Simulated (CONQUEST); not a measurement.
**Run report: KCl, density-of-states run**

System: KCl (Pmmm, 2 atoms in the cell).
Method: Kohn-Sham DFT of a periodic cell, PBE, PseudoDojo NC PBE, no spin polarisation (CONQUEST 1.3).

The structure derives from a Materials Project entry.

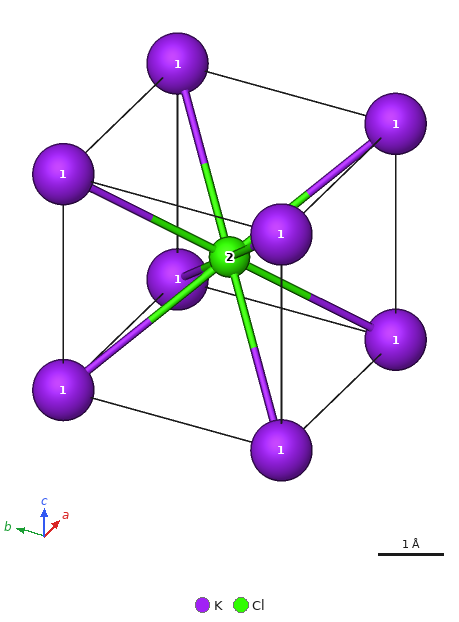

**Figure 1.** The structure as given in the input (ball-and-stick view of the cell of the calculation, set on other vectors, seen at an oblique angle; atoms are numbered from 1 in the order of the input). Near neighbours in the crystal (not all of them lie inside the picture): K has 8 Cl at 3.33 Å; Cl has 8 K at 3.33 Å.

### Input file
```
IO.Title KCl
IO.Coordinates coords.dat
IO.FractionalAtomicCoords F
IO.Iprint 2
IO.Iprint_init 1
General.NumberOfSpecies 2
General.PseudopotentialType hamann
AtomMove.TypeOfRun static
AtomMove.FullStress T
Grid.GridCutoff 120
DM.SolutionMethod diagon
Diag.MPMesh T
Diag.GammaCentred T
Diag.MPMeshX 7
Diag.MPMeshY 7
Diag.MPMeshZ 7
Diag.kT 0.00367493
minE.SCTolerance 1e-6
SC.MaxIters 100
IO.AtomChargeOutput T
SC.AbsResidual T
IO.writeDOS T
IO.write_proj_DOS T
IO.DumpChargeDensity T
IO.DumpESPot T
%block ChemicalSpeciesLabel
1 39.100 K
2 35.450 Cl
%endblock
```

Hardware: 1 thread of Intel Xeon (Sapphire Rapids), 16 GiB of memory available, shared host.

Command:
```bash
Conquest, then PostProcessCQ with the Process lines added to Conquest_input
```

### What the program printed
```
Simulation cell dimensions:     7.2559 a0 x     7.4025 a0 x     7.1096 a0

      Atomic coordinates (a0)
         Atom         X         Y         Z  Species
            1    0.0000    0.0000    0.0000        1
            2    3.6279    3.7013    3.5548        2

         Monkhorst-Pack mesh:   7 x   7 x   7 gamma-centred
        This calculation includes non-local pseudopotentials,
         with a maximum core radius of     11.52907648

    Job title: KCl
    Job to be run: static calculation

    Ground state search:
      Support functions represented with PAO basis
      1:1 PAO to SF mapping
      Non-spin-polarised electrons
      Solving for the K matrix using diagonalisation
      Using Fermi-Dirac smearing

    Integration grid size:     36 x   40 x   36

    Integration grid spacing:  0.202 a0 x 0.185 a0 x 0.197 a0

    Number of species:  2
    --------------------------------------------------------
    |   #  mass (au)  Charge (e)  SF Rad (a0)  NSF  Label  |
    --------------------------------------------------------
    |   1     39.100       9.000       11.892   14  K      |
    |   2     35.450       7.000        5.845   13  Cl     |
    --------------------------------------------------------
          SCF tolerance:                 0.00000100
          SCF iterations:               100

    The functional used will be GGA PBE96

           radial cut-off to be used is taken to be max PAO cut-off radius for this species:   11.529076

           greatest ang. mom. for making density from PAOs:  2

           radial cut-off to be used is taken to be max PAO cut-off radius for this species:    5.590663

           greatest ang. mom. for making density from PAOs:  2
    Minimum blocs/proc is      810. Maximum blocs/proc is      810
    set_atom_dens: In set_atomic_density, electrons :      16.000000000000
 matrix_size & matrix_size_padH =           27          27

    Screened ion int: energy:     -35.148971790478 Ha

    new_SC_potl: Starting.  Tolerance:  0.10000E-05

    PulayMixSC: Starting Pulay mixing, A_up =  0.500 A_dn =  0.500
    PulayMixSC: Spin non-polarised calculation.
          Harris-Foulkes Energy            :       -46.591823852735267 Ha
          (TS=0 as O(N) or entropic contribution is negligible)
          DFT Total Energy                 :       -46.575195423566754 Ha
          Total number of electrons        :        15.999999999999847
    PulayMixSC: Pulay iteration     1 residual:              0.75742E+00
          Harris-Foulkes Energy            :       -46.583573909080329 Ha
          (TS=0 as O(N) or entropic contribution is negligible)
          DFT Total Energy                 :       -46.583442338738422 Ha
          Total number of electrons        :        16.000000022187617
    PulayMixSC: Pulay iteration     2 residual:              0.20036E-01
          Harris-Foulkes Energy            :       -46.583508358690928 Ha
          (TS=0 as O(N) or entropic contribution is negligible)
          DFT Total Energy                 :       -46.583524814823164 Ha
          Total number of electrons        :        16.000000181515617
    PulayMixSC: Pulay iteration     3 residual:              0.11066E-01
          Harris-Foulkes Energy            :       -46.583539524802532 Ha
          (TS=0 as O(N) or entropic contribution is negligible)
          DFT Total Energy                 :       -46.583538914248415 Ha
          Total number of electrons        :        16.000000960958680
    PulayMixSC: Pulay iteration     4 residual:              0.12865E-02
          Harris-Foulkes Energy            :       -46.583539356945963 Ha
          (TS=0 as O(N) or entropic contribution is negligible)
          DFT Total Energy                 :       -46.583539359068240 Ha
          Total number of electrons        :        16.000001486417993
    PulayMixSC: Pulay iteration     5 residual:              0.34525E-04
          Harris-Foulkes Energy            :       -46.583539359306201 Ha
          (TS=0 as O(N) or entropic contribution is negligible)
          DFT Total Energy                 :       -46.583539359387295 Ha
          Total number of electrons        :        16.000001624988602
    PulayMixSC: Pulay iteration     6 residual:              0.15199E-04
          Harris-Foulkes Energy            :       -46.583539359428812 Ha
          (TS=0 as O(N) or entropic contribution is negligible)
          DFT Total Energy                 :       -46.583539359428173 Ha
          Total number of electrons        :        16.000001631253795
    PulayMixSC: Pulay iteration     7 residual:              0.59985E-06
    PulayMixSC: Reached SCF tolerance of  0.59985E-06 after      7 iterations
      | Number of electrons      =        16.000002
      |* band energy as 2Tr[K.H] =       -10.448466160274890 Ha
      |  screened ion-ion energy =       -35.148971790477987 Ha
      |  Ha correction           =         0.035901744848185 Ha
      |  XC correction           =        -1.022003148267246 Ha
      |* Harris-Foulkes energy   =       -46.583539359428812 Ha
      |* DFT total energy        =       -46.583539359428173 Ha
      |  estimated accuracy      =        -0.000000000000639 Ha
    get_E_and_F: Change in energy during last step of electronic optimisation: -0.12261E-09

    BIBLIOGRAPHY: Please consider citing the following references in the conquest.bib file

    CONQUEST:         Bowler2002pt, Miyazaki2004, Nakata2020
    Basis:            Bowler2019
    DM:               Bowler:2006xr
    Pseudopotentials: Hamann2013, Bowler2019
    XC functional:    Perdew1996
```

### File coords.dat
```
    7.2558869144     0.0000000000     0.0000000000
    0.0000000000     7.4025107644     0.0000000000
    0.0000000000     0.0000000000     7.1096466788
2
  0.0000000000   0.0000000000   0.0000000000 1 T T T
  3.6279434572   3.7012553822   3.5548233394 2 T T T
```

### File PostProcessCQ.log
```
CONQUEST charge density conversion and STM image simulation

D. R. Bowler (UCL) and A. Nakata (NIMS)

  Creating projected density of states (pDOS); also generating DOS

  Calculating density of states (DOS)
    Reading k-points from eigenvalues file, not setting from input file
    Fermi level:     -0.17273 Ha   (=    -4.700 eV)
  Reading bands between   -0.100E+13Ha and    0.100E+13Ha
  Bands     1 to    27 were written out by CONQUEST
  DOS lower limit set by user:     -0.97270 Ha
  DOS upper limit set by user:      0.32730 Ha
  Sigma set by user:     0.002000 Ha
  Dividing DOS into   401 bins of width     0.003290 Ha
 iDOS_low is    1.0000000016999966
  DOS between      -0.981 Ha and Ef integrates to       13.998 electrons
  DOS between      -0.981 Ha and       0.335 Ha integrates to       32.458 electrons

  Calculating projected density of states (DOS)
    Resolving in l
    Producing pDOS for all atoms in cell
  Opening block file: hilbert_make_blk.dat
  Original run on        1 processors
  Results of integrating pDOS between      -0.981 and       0.335 Ha (electrons per atom).
       Atom       Total        l=0        l=1        l=2
          1       6.543      0.006      6.219      0.318
          2       7.455      1.945      5.497      0.013
  Integrated pDOS:      13.998 electrons
```

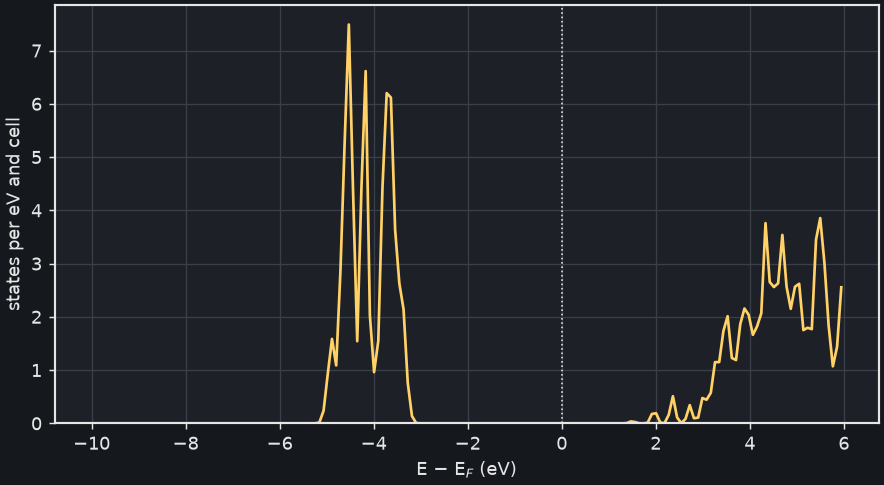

**Figure 2.** Density of states from the levels on the mesh of the run, whose fine structure reflects that mesh, with energies from the Fermi level of the run. At the top of the window the curve may fall because the computed bands end.

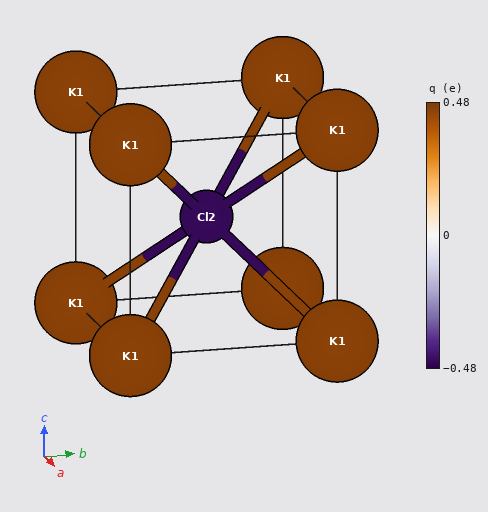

**Figure 3.** Mulliken charges, as the colour of each atom (ball-and-stick view of the cell of the calculation, set on other vectors, seen slightly off an axis; atoms are numbered from 1 in the order of the input). By element: K +0.46 and Cl −0.46 e.

### Key numbers

```csv
quantity,value
outcome,converged
space group (tolerance 0.01 Å),Pmmm (47)
electrons treated,16
free energy,−1267.6027 eV
Fermi energy of the self-consistent step,−4.700 eV
gap on the k-point mesh,4.74 eV
wall time,41 s
peak memory,0.47 GiB
```

Settings chosen away from the usual ones: SC.AbsResidual set to T.
